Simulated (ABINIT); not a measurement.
# KBr: band gap against temperature

KBr (space group Fm3̄m, No. 225); a = 6.371 Å. The shift comes from the electron–phonon self-energy, computed by ABINIT with LDA and summed on 32 × 32 × 32 phonon wavevectors, taken at the Kohn–Sham energies.

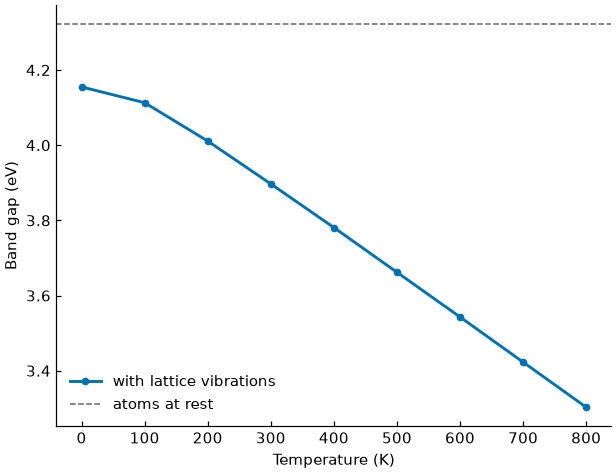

Zero-point motion lowers the gap by 168 meV. At 300 K the shift is −426 meV. Above about 500 K the curve is nearly straight, with a slope of −1.20 meV/K. At the band edges the quasiparticle weight is as low as 0.44, so this simple sum is rough here. Thermal expansion is left out, and the gap of the resting crystal, 4.32 eV, is that of LDA, which is too small as a rule.

Measured cost of this study's runs, whether or not they are used above (ABINIT, LDA, KBr, 2 atoms, cutoff 36 Ha, q-mesh 4×4×4), all on 4 MPI ranks of Arm Neoverse V2, shared host:

| run | k-mesh | dense mesh | wall time |
| --- | --- | --- | --- |
| phonons and first-order potentials by linear response | 4×4×4 | – | 7.5 min |
| electron-phonon self-energy | 32×32×32 | 32×32×32 | 2.9 min |

Each time is that of one step. Some steps read the files of earlier runs, which need not all be listed here.
